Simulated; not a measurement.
**CH7ClSSi2: trial inputs and their diagnosis**

3 inputs were typed for CH7ClSSi2. Each is run as it stands; the log then has to tell whether the result can be used.

Computed with an electronic-structure code, Gaussian basis. Level: the settings change from run to run.

### 1 The geometry

The geometry comes from an earlier relaxation with PBE0-D4 in a triple-zeta def2 set; it is a stationary point, not always the lowest conformer.

SMILES `C[SiH2]S[SiH2]Cl`, 12 atoms, charge 0, spin multiplicity 1.

Atoms are counted from 1 here; the program's logs count them from 0.

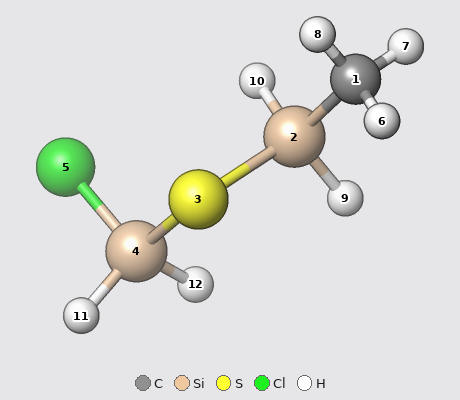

The geometry (carbon grey, silicon light orange, sulfur yellow, chlorine green, hydrogen white); atoms are numbered from 1 in the order of the file.

Geometry (Å):

```
C     0.8887    2.1543    0.6370
Si   -0.1419    0.7612   -0.0424
S     1.0157   -1.0426    0.1715
Si   -0.4166   -2.4248   -0.5440
Cl   -1.8810   -2.8294    0.8403
H     1.8300    2.2421    0.0908
H     0.3471    3.0991    0.5433
H     1.1142    1.9899    1.6925
H    -0.4525    0.9642   -1.4817
H    -1.4207    0.6140    0.6987
H     0.2975   -3.6876   -0.8280
H    -1.1034   -1.8955   -1.7442
```

### 2 Attempt 1

in.yaml reads:

```yaml
crystal:
  periodic: [false, false, false]
  atoms:
    - {symbol: C, position_ang: [0.888664, 2.154339, 0.637017]}
    - {symbol: Si, position_ang: [-0.141882, 0.761207, -0.042391]}
    - {symbol: S, position_ang: [1.015701, -1.042603, 0.171529]}
    - {symbol: Si, position_ang: [-0.416578, -2.424814, -0.543970]}
    - {symbol: Cl, position_ang: [-1.881039, -2.829403, 0.840270]}
    - {symbol: H, position_ang: [1.830035, 2.242130, 0.090844]}
    - {symbol: H, position_ang: [0.347120, 3.099064, 0.543329]}
    - {symbol: H, position_ang: [1.114213, 1.989934, 1.692473]}
    - {symbol: H, position_ang: [-0.452482, 0.964176, -1.481723]}
    - {symbol: H, position_ang: [-1.420723, 0.613964, 0.698695]}
    - {symbol: H, position_ang: [0.297484, -3.687566, -0.827972]}
    - {symbol: H, position_ang: [-1.103412, -1.895529, -1.744201]}
basis:
  gaussian: {orbitals: aug-pcseg-2, final_grid: {core_spheres: 1, valence_spheres: 1, degree: 5}}
hamiltonian: {xc: {name: wB97M-V}}
scf: {lower_state_search: light}
```

Run with:

```console
dft run in.yaml --threads 4 --pin off --events-out ev --progress --plain --max-ram 10444MiB
```

Output:

```text
Functional definition: wB97M-V
  name "wB97M-V"
  cite "Mardirossian & Head-Gordon, J. Chem. Phys. 144, 214110 (2016) doi:10.1063/1.4952647"
  cite "Becke, J. Chem. Phys. 107, 8554 (1997) doi:10.1063/1.475007"
  cite "Vydrov & Van Voorhis, J. Chem. Phys. 133, 244103 (2010) doi:10.1063/1.3521275"
  # Of w^i u^j: cxij and so on, Table III.
  parameter omega = 0.3/bohr
  parameter cx = 0.15
  parameter cx01 = 1.007
  parameter cx10 = 0.259
  parameter css00 = 0.443
  parameter css04 = -1.437
  parameter css10 = -4.535
  parameter css20 = -3.390
  parameter css43 = 4.278
  parameter cos00 = 1.000
  parameter cos10 = 1.358
  parameter cos20 = 2.924
  parameter cos21 = -8.812
  parameter cos60 = -1.390
  parameter cos61 = 9.142
  parameter b = 6.0
  parameter c = 0.01
  gx(w, u) = 1 - cx + cx01*u + cx10*w
  gss(w, u) = css00 + css04*u^4 + css10*w + css20*w^2 + css43*w^4*u^3
  gos(w, u) = cos00 + cos10*w + (cos20 + cos21*u)*w^2 + (cos60 + cos61*u)*w^6
  exchange = spin_sum(e_x_unif_sr(omega)*gx(b97_w, b97_u_x)) + cx*exact_x_sr(omega) + exact_x_lr(omega)
  correlation = spin_sum(e_c_pw_mod_same_spin*gss(b97_w, b97_u_same))
      + integral(e_c_pw_mod_opposite_spin*gos(b97_w_opposite, b97_u_opposite)) + vv10(b, c)
1971 factors; their error is unknown
764 factors; integrals over basis functions are off by at most 3.1e-5 eV
mean field evaluation 1: about -40262.5934 eV, gradient 4.1e1 eV
mean field evaluation 2: about -40264.2634 eV, gradient 3.0e1 eV
mean field evaluation 4: about -40266.4167 eV, gradient 9.8e-1 eV
mean field evaluation 8: about -40250.4314 eV, gradient 3.8e0 eV
mean field evaluation 16: about -40250.4700 eV, gradient 2.6e-4 eV
mean field -40250.47002524 eV, -1479.1774906793 hartree, gradient 7.2e-5 eV, S^2 0.000000; 0 other end points of the search recorded, 0 dependent functions left out
reference -40250.47029970 eV, -1479.1775007654 hartree; 37, 37 occupied and 370, 370 virtual orbitals, 1971 factors
Total energy: -40250.47029970 eV, -1479.1775007654 hartree
```

Run time: 35 s. Hardware: 4 threads of Arm Neoverse V1, shared host; peak memory 2.9 GiB.

**Diagnosis.** It ended without an error, which proves nothing about the input. The integration grid is far too coarse. Its energy carries the error of the grid. Fix: drop final_grid and take the default grid.

### 3 Attempt 2

in.yaml reads:

```yaml
crystal:
  periodic: [false, false, false]
  atoms:
    - {symbol: C, position_ang: [0.888664, 2.154339, 0.637017]}
    - {symbol: Si, position_ang: [-0.141882, 0.761207, -0.042391]}
    - {symbol: S, position_ang: [1.015701, -1.042603, 0.171529]}
    - {symbol: Si, position_ang: [-0.416578, -2.424814, -0.543970]}
    - {symbol: Cl, position_ang: [-1.881039, -2.829403, 0.840270]}
    - {symbol: H, position_ang: [1.830035, 2.242130, 0.090844]}
    - {symbol: H, position_ang: [0.347120, 3.099064, 0.543329]}
    - {symbol: H, position_ang: [1.114213, 1.989934, 1.692473]}
    - {symbol: H, position_ang: [-0.452482, 0.964176, -1.481723]}
    - {symbol: H, position_ang: [-1.420723, 0.613964, 0.698695]}
    - {symbol: H, position_ang: [-0.803412, -1.845529, -1.744201]}
    - {symbol: H, position_ang: [-1.103412, -1.895529, -1.744201]}
basis:
  gaussian: {orbitals: def2-TZVPD}
total_charge: 1
magnetization: {spin_polarized: true, initial_magnetization: 1}
hamiltonian: {xc: {name: B2GP-PLYP}}
output: {forces: true}
```

The command is unchanged.

Output:

```text
Functional definition: B2GP-PLYP
  name "B2GP-PLYP"
  cite "Karton, Tarnopolsky, Lamère, Schatz & Martin, J. Phys. Chem. A 112, 12868 (2008) doi:10.1021/jp801805p"
  cite "Becke, Phys. Rev. A 38, 3098 (1988) doi:10.1103/PhysRevA.38.3098"
  cite "Lee, Yang & Parr, Phys. Rev. B 37, 785 (1988) doi:10.1103/PhysRevB.37.785"
  parameter a = 0.65
  parameter c = 0.36
  exchange = (1 - a)*b88_x + a*exact_x
  correlation = (1 - c)*lyp_c + c*(mp2_os + mp2_ss)
1833 factors; integrals over basis functions are off by at most 9.0e-4 eV
mean field evaluation 1: about -40209.8869 eV, gradient 3.4e1 eV
mean field evaluation 2: about -40210.0217 eV, gradient 3.4e1 eV
mean field evaluation 4: about -40215.9169 eV, gradient 3.9e0 eV
mean field evaluation 8: about -40216.0494 eV, gradient 4.6e-1 eV
mean field evaluation 16: about -40216.0531 eV, gradient 2.2e-3 eV
mean field -40216.05313005 eV, -1477.9126931095 hartree, gradient 8.2e-6 eV, S^2 0.754975; 0 other end points of the search recorded, 0 dependent functions left out
21 core orbitals not correlated: weight in the atoms' cores, before any rotation towards them, 1.000 or more for the frozen orbitals, at most 0.000 for the correlated occupied ones
reference -40216.05328762 eV, -1477.9126988999 hartree; 16, 15 occupied and 241, 242 virtual orbitals, 1833 factors
second order -23.71050861 eV of doubles, -0.00000000 eV of singles
the calculation of the forces begins
Total energy: -40224.58907072 eV, -1478.2263831431 hartree
Atom 0 at     0.888664     2.154339     0.637017 Å, force     0.232326    -0.232468     0.016802 eV/Å
Atom 1 at    -0.141882     0.761207    -0.042391 Å, force    -0.746907     1.583630     0.066837 eV/Å
Atom 2 at     1.015701    -1.042603     0.171529 Å, force    -0.334715    -1.199052    -0.777409 eV/Å
Atom 3 at    -0.416578    -2.424814    -0.543970 Å, force     3.020979    -2.802196     7.187315 eV/Å
Atom 4 at    -1.881039    -2.829403     0.840270 Å, force     0.388603     0.337362    -1.352195 eV/Å
Atom 5 at     1.830035     2.242130     0.090844 Å, force    -0.074484     0.028514     0.051499 eV/Å
Atom 6 at     0.347120     3.099064     0.543329 Å, force    -0.034245    -0.145378    -0.034011 eV/Å
Atom 7 at     1.114213     1.989934     1.692473 Å, force    -0.026594     0.035245    -0.077047 eV/Å
Atom 8 at    -0.452482     0.964176    -1.481723 Å, force     0.062576    -0.287069     0.100662 eV/Å
Atom 9 at    -1.420723     0.613964     0.698695 Å, force     0.196764    -0.216569    -0.125357 eV/Å
Atom 10 at    -0.803412    -1.845529    -1.744201 Å, force   107.808719    20.084393    -3.375639 eV/Å
Atom 11 at    -1.103412    -1.895529    -1.744201 Å, force  -110.493023   -17.186412    -1.681456 eV/Å
Dipole moment:    -0.194167    -0.224304    -0.710348 e Å
```

It took 57 s on 4 threads of Arm Neoverse V1, shared host; peak memory 1.5 GiB.

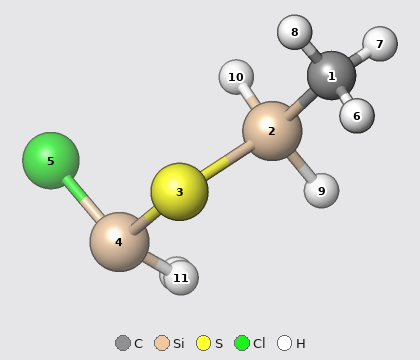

The geometry of this input.

Diagnosis: The run converged, but a converged run isn't a right one. One atom was put on top of another. The shortest distance is 0.30 Å (H11–H12), against 1.09 Å in the relaxed molecule. It also asks for charge 1 and multiplicity 2, another species or state than the molecule above. Its energy is no property of the relaxed molecule. Cure: restore the atom's position, and set charge and spin to those of the species named.

### 4 Attempt 3

in.yaml reads:

```yaml
crystal:
  periodic: [false, false, false]
  atoms:
    - {symbol: C, position_ang: [0.888664, 2.154339, 0.637017]}
    - {symbol: Si, position_ang: [-0.141882, 0.761207, -0.042391]}
    - {symbol: S, position_ang: [1.015701, -1.042603, 0.171529]}
    - {symbol: Si, position_ang: [-0.416578, -2.424814, -0.543970]}
    - {symbol: Cl, position_ang: [-1.881039, -2.829403, 0.840270]}
    - {symbol: H, position_ang: [1.830035, 2.242130, 0.090844]}
    - {symbol: H, position_ang: [1.114213, 2.289934, 1.742473]}
    - {symbol: H, position_ang: [1.114213, 1.989934, 1.692473]}
    - {symbol: H, position_ang: [-0.452482, 0.964176, -1.481723]}
    - {symbol: H, position_ang: [-1.420723, 0.613964, 0.698695]}
    - {symbol: H, position_ang: [0.297484, -3.687566, -0.827972]}
    - {symbol: H, position_ang: [-1.103412, -1.895529, -1.744201]}
basis:
  gaussian: {orbitals: aug-cc-pVDZ}
hamiltonian: {xc: {name: wB97X}}
```

The command is unchanged.

Output:

```text
Functional definition: wB97X
  name "wB97X"
  cite "Chai & Head-Gordon, J. Chem. Phys. 128, 084106 (2008) doi:10.1063/1.2834918"
  cite "Becke, J. Chem. Phys. 107, 8554 (1997) doi:10.1063/1.475007"
  parameter omega = 0.3/bohr
  parameter cx = 0.157706
  parameter cx1 = 0.726479
  parameter cx2 = 1.04760
  parameter cx3 = -5.70635
  parameter cx4 = 13.2794
  parameter css1 = -4.33879
  parameter css2 = 18.2308
  parameter css3 = -31.7430
  parameter css4 = 17.2901
  parameter cos1 = 2.37031
  parameter cos2 = -11.3995
  parameter cos3 = 6.58405
  parameter cos4 = -3.78132
  # The coefficients of nought are those of the uniform gas.
  exchange = spin_sum(e_x_unif_sr(omega)*poly(b97_u_x, 1 - cx, cx1, cx2, cx3, cx4)) + cx*exact_x_sr(omega)
      + exact_x_lr(omega)
  correlation = spin_sum(e_c_pw_same_spin*poly(b97_u_same, 1, css1, css2, css3, css4))
      + integral(e_c_pw_opposite_spin*poly(b97_u_opposite, 1, cos1, cos2, cos3, cos4))
2027 factors; their error is unknown
773 factors; integrals over basis functions are off by at most 1.7e-5 eV
mean field evaluation 1: about -40244.0721 eV, gradient 3.4e1 eV
mean field evaluation 2: about -40245.8804 eV, gradient 2.4e1 eV
mean field evaluation 4: about -40247.3490 eV, gradient 7.7e-1 eV
mean field evaluation 8: about -40247.4895 eV, gradient 1.5e-1 eV
mean field evaluation 16: about -40247.4896 eV, gradient 4.8e-5 eV
mean field -40247.48955749 eV, -1479.0679605097 hartree, gradient 4.8e-5 eV, S^2 0.000000; 0 other end points of the search recorded, 0 dependent functions left out
reference -40247.48946025 eV, -1479.0679569361 hartree; 37, 37 occupied and 157, 157 virtual orbitals, 2027 factors
Total energy: -40247.48946025 eV, -1479.0679569361 hartree
```

Run time: 11 s. Hardware: 4 threads of Arm Neoverse V1, shared host; peak memory 0.86 GiB.

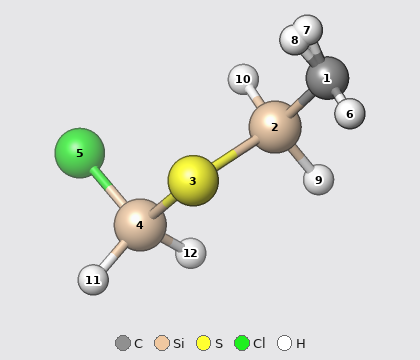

The geometry of this input.

What is wrong: It ended without an error, which proves nothing about the input. One atom was put on top of another. The shortest distance is 0.30 Å (H7–H8), against 1.09 Å in the relaxed molecule. Its energy is no property of the relaxed molecule. To mend it, restore the atom's position.

### 5 How the tries ended

```tsv
attempt	level	ended	cause	time
1	wB97M-V/aug-pcseg-2	converged	the integration grid is far too coarse	35 s
2	B2GP-PLYP/def2-TZVPD	converged	one atom was put on top of another	57 s
3	wB97X/aug-cc-pVDZ	converged	one atom was put on top of another	11 s
```

3 converged. The dangerous case is the input that converges on a wrong geometry, charge, spin, basis or grid: often only a look at the input shows it.
